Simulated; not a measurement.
# Single-point calculation of TiGa₇As₈ (charge −1) (part 1 of 2)

- system: TiGa₇As₈ (defect cell, 16 atoms in the cell, total charge −1)
- method: DFT, LDA, plane waves, PAW, spin-polarised

The structure derives from a Materials Project entry. Figures and captions count atoms from 1; the log counts them from 0 in places.

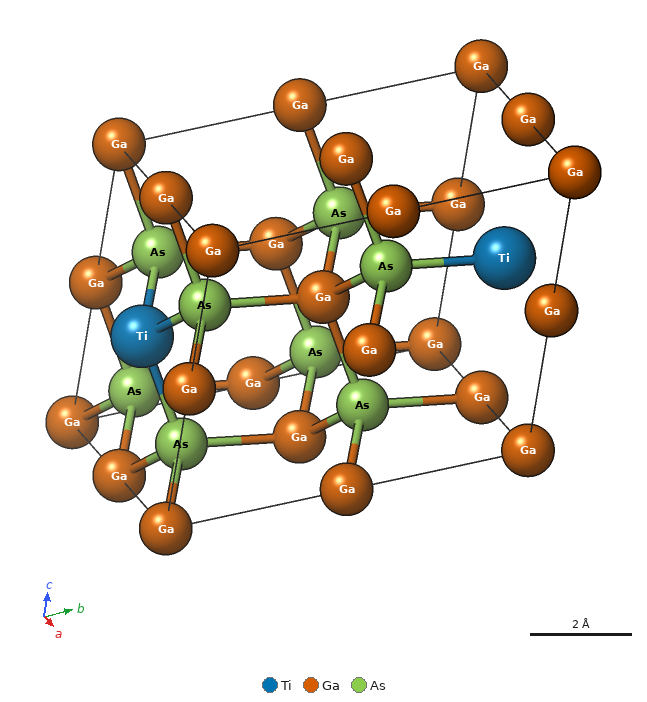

*The structure as given in the input (ball-and-stick view of the cell of the calculation, seen slightly off an axis).*

Near neighbours in the crystal (not all of them lie inside the picture): Ti has 4 As at 2.42 Å; Ga has 4 As at 2.42 to 2.44 Å; As has 4 Ga at 2.43 to 2.44 Å; As has 3 Ga at 2.42 Å and 1 Ti at 2.42 Å.

### Key numbers

- outcome: converged
- electrons treated: 224
- free energy: −66583.5866 eV
- Fermi energy: 9.321 eV
- gap on the k-point mesh: none (metallic)
- net moment of the cell: 1.38 μB
- integrated absolute moment: 1.43 μB
- largest force (length of the vector): 0.021 eV/Å
- hardware: 4 threads of Intel Xeon @ 2.70GHz, 189 GiB of memory available, shared host
- wall time: 1.7 min (CPU time 6.1 min)
- peak memory: 1.8 GiB

### Notes

Settings chosen away from the usual ones: scf.occupations.method set to cold (from gaussian); scf.occupations.width set to 0.15 (from 0.02). The program warns: the state was not tested for a lower one.

### Input file
```yaml
crystal:
  lattice:
    - [0.0, 5.603381592, -5.603381592]
    - [5.603381592, 5.603381592, 0.0]
    - [5.603381592, 0.0, -5.603381592]
  atoms:
    - { symbol: Ti, position: [0.4982693629, 0.0003015724, 0.502164469], spin: 2.0 }
    - { symbol: Ga, position: [0.4993463868, 0.4990870585, 0.5034089602] }
    - { symbol: Ga, position: [-0.0032916261, 0.0015819725, 0.503444136] }
    - { symbol: Ga, position: [-0.0031676313, 0.4988696494, 0.5034333038] }
    - { symbol: Ga, position: [0.4993801242, 0.0015585511, 0.0009320706] }
    - { symbol: Ga, position: [0.4994240127, 0.4988728488, 0.0007822741] }
    - { symbol: Ga, position: [-0.0030906445, 0.0015364721, 0.0007180597] }
    - { symbol: Ga, position: [-0.0019497255, 0.5002722008, 0.0021361286] }
    - { symbol: As, position: [0.1230818297, 0.1252738357, 0.1271287196] }
    - { symbol: As, position: [0.1231296777, 0.6252276035, 0.1271097812] }
    - { symbol: As, position: [0.623038414, 0.1249960998, 0.1277063446] }
    - { symbol: As, position: [0.6230623643, 0.6252595489, 0.1271050055] }
    - { symbol: As, position: [0.1238192968, 0.1249674079, 0.6268312005] }
    - { symbol: As, position: [0.1230481101, 0.6252747792, 0.6271415218] }
    - { symbol: As, position: [0.6228653143, 0.1252442543, 0.6270899874] }
    - { symbol: As, position: [0.6229518299, 0.6258466269, 0.6269105374] }
  host:
    lattice:
      - [0.0, 2.801690796, 2.801690796]
      - [2.801690796, 0.0, 2.801690796]
      - [2.801690796, 2.801690796, 0.0]
    atoms:
      - { symbol: Ga, position: [0.0, 0.0, 0.0] }
      - { symbol: As, position: [0.75, 0.75, 0.75] }
total_charge: -1
basis:
  ecutwfc: 420
  xc_grid: 2
kpoints:
  mp_grid: { grid: [3, 3, 3], shift: [0.0, 0.0, 0.0] }
hamiltonian:
  xc: lda
scf:
  occupations: { method: cold, width: 0.15 }
output:
  forces: true
  eigenvalues: true
magnetization:
  spin_polarized: true
```

Run as:
```bash
dft run input.yaml --threads 4 --pin off --max-ram 8192MiB --backend cpu --events-out ev --progress --plain --runs-dir out
```

### Log
```
Engine: dft, x86_64-unknown-linux-gnu
Pseudopotentials: kind: paw
Pseudopotential: Ti, paw, valence charge 12, recommended cutoff 420 eV (normal), Ti.paw
Pseudopotential: Ga, paw, valence charge 13, recommended cutoff 420 eV (normal), Ga.paw
Pseudopotential: As, paw, valence charge 15, recommended cutoff 420 eV (normal), As.paw
Functional definition: SPW92
  exchange = slater_x
  correlation = pw_c
Crystal: 16 atoms, lattice volume = 351.869 Å³
Basis set: ecut = 420 eV, 6855 PW (Γ), exchange–correlation on 108×108×108 points (8 copies of the dense FFT grid, shifted against one another)
Bands: 136, of which v1, the nominal top of the filled ones, is band 112 counted from 1 (111 counted from 0)
Symmetry: 1 space group operations
Space group: P1 (ITA 1), of the structure as read, at distance tolerance 7.1e-5 Å
Magnetic group: BNS 1.1 (UNI 1), of the structure as read, at distance tolerance 7.1e-5 Å
k-points: 14 of 27 (time reversal used)
Non-local potential: Ti, projectors of the file, l = 0: 3, l = 1: 2, l = 2: 3, l = 3: 1
Non-local potential: Ga, projectors of the file, l = 0: 2, l = 1: 2, l = 2: 3, l = 3: 1
Non-local potential: As, projectors of the file, l = 0: 2, l = 1: 2, l = 2: 3, l = 3: 1
PAW form: soft (Blöchl's): semilocal exchange-correlation on the pseudo side does not see the compensation charge
PAW frozen core: Ti, regenerated for the run's functional, and the local potential with it (the file was generated under x = pbe(κ = 0.804, μ = 0.2195149727645171), c = pbe(β = 0.06672455060314922))
PAW frozen core: Ga, regenerated for the run's functional, and the local potential with it (the file was generated under x = pbe(κ = 0.804, μ = 0.2195149727645171), c = pbe(β = 0.06672455060314922))
PAW frozen core: As, regenerated for the run's functional, and the local potential with it (the file was generated under x = pbe(κ = 0.804, μ = 0.2195149727645171), c = pbe(β = 0.06672455060314922))
PAW one-centre angular grid: Ti, 590 points (default); XC on 64 Gauss nodes
PAW one-centre angular grid: Ga, 590 points (default); XC on 64 Gauss nodes
PAW one-centre angular grid: As, 590 points (default); XC on 64 Gauss nodes
Initial density: superposition of atomic densities (chi_scale 0.1, normalization cell, long waves kept (reshape's long-wave potential 0.03 eV rms))
Starting moments: Σ|m| = 2 μB on 1 of 16 sites
Initial wavefunctions: pseudopotential atomic-orbital guess
Functional: x = slater, c = lda
SCF iter   1: F=—  HF=-66585.950687 eV  |F-HF|=—  |Δ(HF+E_count)|=         —  Δρ=2.70e-2 (↑2.19e-2 ↓2.70e-2)  dr2=1.36e1  dr2_m=1.91e-1  M=1.814 μB ∫|m|=1.903 μB  β_m=0.30  ethr=3.10e-3  ⟨swp⟩=5.1  Hψ=14655  notcnv=0  defer=12
Mixer restart at iter 1: flushing history
preconditioner: auto → Kerker (q_TF=auto, 2.530 Å⁻¹)  [metal: Δε(μ)=0.059 eV  Ē_g=12.849 eV  σ=0.150 eV  W_gap=0.22  n_scr=112 (ndim 8)  ℏωp=23.1 eV  f_vac=0.000  D(μ)=5.70/eV (n_scr^D=26)]
spin=Collinear: Kerker preconditioning applied to the charge; magnetization (m = ρ↑ − ρ↓) channel mixes plain (no charge-response kernel on spin).
SCF iter   2: F=—  HF=-66585.210491 eV  |F-HF|=—  |Δ(HF+E_count)|=   7.40e-1  Δρ=2.00e-2 (↑1.60e-2 ↓2.00e-2)  dr2=8.55e0  dr2_m=1.18e-1  M=1.783 μB ∫|m|=1.872 μB  β_m=0.61  ethr=3.10e-3  ⟨swp⟩=2.0  Hψ=4614  notcnv=0  defer=435
SCF iter   3: F=—  HF=-66584.020722 eV  |F-HF|=—  |Δ(HF+E_count)|=    1.19e0  Δρ=6.87e-3 (↑6.82e-3 ↓6.87e-3)  dr2=1.58e0  dr2_m=1.74e-2  M=1.641 μB ∫|m|=1.735 μB  β_m=0.57  ethr=3.10e-3  ⟨swp⟩=3.2  Hψ=5223  notcnv=0  defer=435
SCF iter   4: F=—  HF=-66583.378994 eV  |F-HF|=—  |Δ(HF+E_count)|=   6.42e-1  Δρ=5.04e-3 (↑5.04e-3 ↓2.93e-3)  dr2=2.74e-1  dr2_m=1.37e-2  M=1.457 μB ∫|m|=1.543 μB  β_m=0.79  ethr=7.07e-4  ⟨swp⟩=2.2  Hψ=6568  notcnv=0  defer=422
SCF iter   5: F=—  HF=-66583.626627 eV  |F-HF|=—  |Δ(HF+E_count)|=   2.48e-1  Δρ=1.98e-3 (↑1.98e-3 ↓1.15e-3)  dr2=5.54e-2  dr2_m=3.23e-3  M=1.299 μB ∫|m|=1.365 μB  β_m=0.89  ethr=1.22e-4  ⟨swp⟩=2.1  Hψ=7199  notcnv=0  defer=422
SCF iter   6: F=—  HF=-66583.618090 eV  |F-HF|=—  |Δ(HF+E_count)|=   8.54e-3  Δρ=8.50e-4 (↑8.50e-4 ↓4.91e-4)  dr2=2.08e-2  dr2_m=2.13e-4  M=1.290 μB ∫|m|=1.351 μB  β_m=0.88  ethr=2.48e-5  ⟨swp⟩=2.0  Hψ=7350  notcnv=0  defer=422
SCF iter   7: F=—  HF=-66583.616743 eV  |F-HF|=—  |Δ(HF+E_count)|=   1.35e-3  Δρ=3.08e-4 (↑3.08e-4 ↓2.88e-4)  dr2=5.64e-3  dr2_m=5.60e-6  M=1.271 μB ∫|m|=1.331 μB  β_m=0.90  ethr=9.29e-6  ⟨swp⟩=2.0  Hψ=6977  notcnv=0  defer=422
SCF iter   8: F=—  HF=-66583.615453 eV  |F-HF|=—  |Δ(HF+E_count)|=   1.29e-3  Δρ=1.46e-4 (↑1.46e-4 ↓1.44e-4)  dr2=7.84e-4  dr2_m=1.65e-6  M=1.256 μB ∫|m|=1.315 μB  β_m=0.91  ethr=2.52e-6  ⟨swp⟩=2.0  Hψ=6930  notcnv=0  defer=422
SCF iter   9: F=—  HF=-66583.615283 eV  |F-HF|=—  |Δ(HF+E_count)|=   1.70e-4  Δρ=1.45e-4 (↑1.45e-4 ↓8.99e-5)  dr2=2.50e-4  dr2_m=9.95e-6  M=1.254 μB ∫|m|=1.313 μB  β_m=0.77  ethr=3.50e-7  ⟨swp⟩=2.0  Hψ=6983  notcnv=0  defer=422
SCF iter  10: F=—  HF=-66583.585874 eV  |F-HF|=—  |Δ(HF+E_count)|=         —  Δρ=9.49e-4 (↑9.49e-4 ↓3.23e-4)  dr2=2.70e-3  dr2_m=1.24e-3  M=1.336 μB ∫|m|=1.391 μB  β_m=0.77  ethr=1.12e-7  ⟨swp⟩=2.0  Hψ=6983  notcnv=0  defer=422
Mixer restart at iter 10: flushing history
iteration 10: the input's own smearing fills from here on; a Gaussian of 0.15 eV has filled iterations ahead of it
SCF iter  11: F=—  HF=-66583.586801 eV  |F-HF|=—  |Δ(HF+E_count)|=   9.27e-4  S|Δr|=    0.00e0  Δρ=5.41e-4 (↑3.90e-4 ↓5.41e-4)  dr2=5.35e-3  dr2_m=6.35e-5  M=1.350 μB ∫|m|=1.407 μB  β_m=0.68  ethr=1.12e-7  ⟨swp⟩=3.0  Hψ=6704  notcnv=0  defer=422
SCF iter  12: F=—  HF=-66583.586607 eV  |F-HF|=—  |Δ(HF+E_count)|=   1.93e-4  S|Δr|=    0.00e0  Δρ=6.62e-4 (↑6.62e-4 ↓9.27e-5)  dr2=2.66e-3  dr2_m=4.21e-4  M=1.362 μB ∫|m|=1.421 μB  β_m=0.67  ethr=1.12e-7  ⟨swp⟩=2.8  Hψ=6642  notcnv=0  defer=422
SCF iter  13: F=—  HF=-66583.586573 eV  |F-HF|=—  |Δ(HF+E_count)|=   3.44e-5  S|Δr|=    0.00e0  Δρ=2.81e-4 (↑2.81e-4 ↓5.91e-5)  dr2=4.46e-4  dr2_m=8.32e-5  M=1.373 μB ∫|m|=1.433 μB  β_m=0.75  ethr=1.12e-7  ⟨swp⟩=2.1  Hψ=6562  notcnv=0  defer=422
SCF iter  14: F=—  HF=-66583.586569 eV  |F-HF|=—  |Δ(HF+E_count)|=   3.83e-6  S|Δr|=    0.00e0  Δρ=7.39e-5 (↑7.39e-5 ↓2.46e-5)  dr2=4.26e-5  dr2_m=5.18e-6  M=1.380 μB ∫|m|=1.442 μB  β_m=0.65  ethr=1.12e-7  ⟨swp⟩=2.0  Hψ=5399  notcnv=0  defer=422
SCF iter  15: F=—  HF=-66583.586561 eV  |F-HF|=—  |Δ(HF+E_count)|=   7.91e-6  S|Δr|=    0.00e0  Δρ=1.13e-5 (↑1.13e-5 ↓8.13e-6)  dr2=5.94e-6  dr2_m=3.45e-8  M=1.382 μB ∫|m|=1.444 μB  β_m=0.82  ethr=1.90e-8  ⟨swp⟩=2.0  Hψ=5493  notcnv=0  defer=422
SCF iter  16: F=—  HF=-66583.586560 eV  |F-HF|=—  |Δ(HF+E_count)|=   9.78e-7  S|Δr|=    0.00e0  Δρ=5.84e-6 (↑5.84e-6 ↓3.86e-6)  dr2=1.30e-6  dr2_m=1.29e-8  M=1.382 μB ∫|m|=1.444 μB  β_m=0.79  ethr=2.65e-9  ⟨swp⟩=2.0  Hψ=3926  notcnv=0  defer=422
SCF iter  17: F=—  HF=-66583.586560 eV  |F-HF|=—  |Δ(HF+E_count)|=   3.42e-7  S|Δr|=    0.00e0  Δρ=3.89e-6 (↑3.89e-6 ↓1.76e-6)  dr2=2.01e-7  dr2_m=1.17e-8  M=1.382 μB ∫|m|=1.444 μB  β_m=0.76  ethr=5.82e-10  ⟨swp⟩=2.0  Hψ=6502  notcnv=0  defer=422
SCF iter  18: F=—  HF=-66583.586560 eV  |F-HF|=—  |Δ(HF+E_count)|=   5.03e-8  S|Δr|=    0.00e0  Δρ=9.30e-7 (↑7.55e-7 ↓9.30e-7)  dr2=7.60e-9  dr2_m=1.11e-9  M=1.382 μB ∫|m|=1.444 μB  β_m=0.88  ethr=4.46e-11  ⟨swp⟩=11.3  Hψ=18566  notcnv=0
SCF iter  19: F=-66583.586560 eV  HF=-66583.586560 eV  |F-HF|=1.34e-9  |Δ(HF+E_count)|=   2.08e-9  S|Δr|=    0.00e0  Δρ=3.08e-7 (↑3.08e-7 ↓2.27e-7)  dr2=1.98e-9  dr2_m=2.40e-11  M=1.382 μB ∫|m|=1.444 μB  ethr=3.39e-12  ⟨swp⟩=3.0  Hψ=9506  notcnv=0
SCF 1 converged in 19 iterations: F = -66583.586560 eV  dr2 = 1.98e-9
  greatest PAW one-centre occupation: 0.999 electrons in one spin orbital (limit 2), on the As atom at site 15 (counted from 0), in its partial waves of l = 2
```

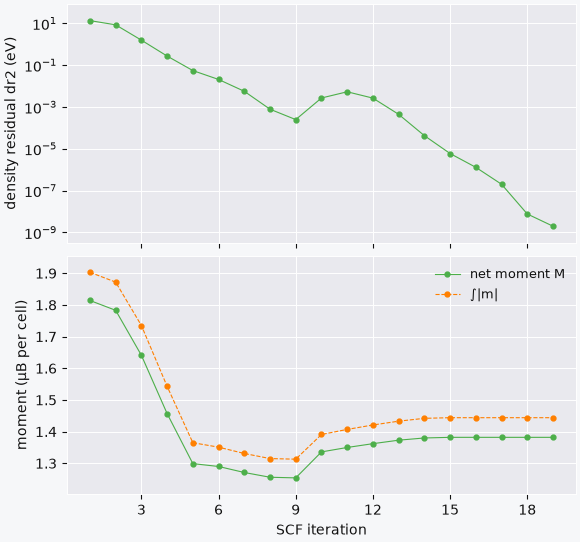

*Convergence of the self-consistent field: density residual dr2 and magnetic moment against the SCF iteration.*

The residual comes down, with one marked jump up, by a factor of about 10, at step 10. The net moment goes from 1.8 to 1.4 μB per cell.

```
this state was not tested for a lower state beside it, because cold or Methfessel-Paxton smearing, or corrected tetrahedra, fill the levels in a way that the test cannot read (fill_not_monotonic; see scf.lower_state_search)
SCF converged after 19 iterations
Magnetization: 1.3819 μB (112.6909 up, 111.3091 down)
Absolute magnetization: 1.4268 μB (∫|ρ↑−ρ↓|, with the PAW one-centre terms)
Spin contamination: 0.0479 ħ² per cell (⟨S²⟩ above its minimum at these occupations)
Per-site moments (μB) at R_I (Å): [(0.7229851950590255, 0.9993959599832969), (0.015102585752747569, 0.9977913948531303), (0.015118235869080765, 0.9977903287889341), (0.01515163374602267, 0.9978977274827641), (0.015104748357076675, 0.9977899581415722), (0.0151426952089693, 0.997874260273594), (0.01514558936604168, 0.9978723861169363), (0.0008034722797833368, 1.0008310919515253), (0.0049029481593495915, 1.000858994768451), (0.004912342471371574, 1.000885953088316), (0.0024247294430294213, 0.9978663615797517), (0.004899073350050168, 1.0008310919515253), (0.0024309000336936843, 0.9979080019759761), (0.004903424715651682, 1.000848959501155), (0.002404512316807217, 0.9977899581415722), (0.002424224774567569, 0.9978566730628918)]
Free energy (F): -66583.586560 eV
Harris-Foulkes:  -66583.586560 eV  (|F-HF|=1.34e-9)
Internal energy: -66583.584280 eV  (E = F + TS)
E sigma→0 (E₀):  -66583.585800 eV
Entropy (-TS):   -0.002280 eV (-0.142 meV/atom)
Fermi energy:    9.321033 eV
Step filling:    the computed levels leave a gap of 0.0010 eV = 0.0 smearing widths at the electron count; against every level under it full and every level over it empty, smearing changes F+E_penalty+E_count by -6.039 meV and its σ→0 estimate by -5.279 meV
--- Per-component energies (eV) ---
  E_band       = -2630.285897
  E_kinetic    = 1941.075643
  E_local      = -30161.056084  (includes V_loc(G=0)·N_el)
  E_nonlocal   = -2322.815551
  E_hartree    = 15175.081581
  E_xc         = -1226.379883
  E_vxc        = -1189.443343  (∫ρ·V_xc dr)
  E_paw        = -28415.973993  (= ΣΔE_a)
  E_vpaw       = -1248.210597  (= ΣTr[D̂ρ^β])
  E_aug_tail   = -0.000636  (compensation charges beyond the density's cutoff)
  E_ewald      = -21602.542508
  E_core_change = 29.027150  (= ΣΔE_core)
  E_smearing   = -0.002280  (= −TS)
  E_closure    = 0.000000  (closes the sum)
  E_deformation_potential = -14.788095  (in the stress; not in F)
  Σ components = -66583.586560   (vs F -66583.586560, Δ=0.00e0)
```
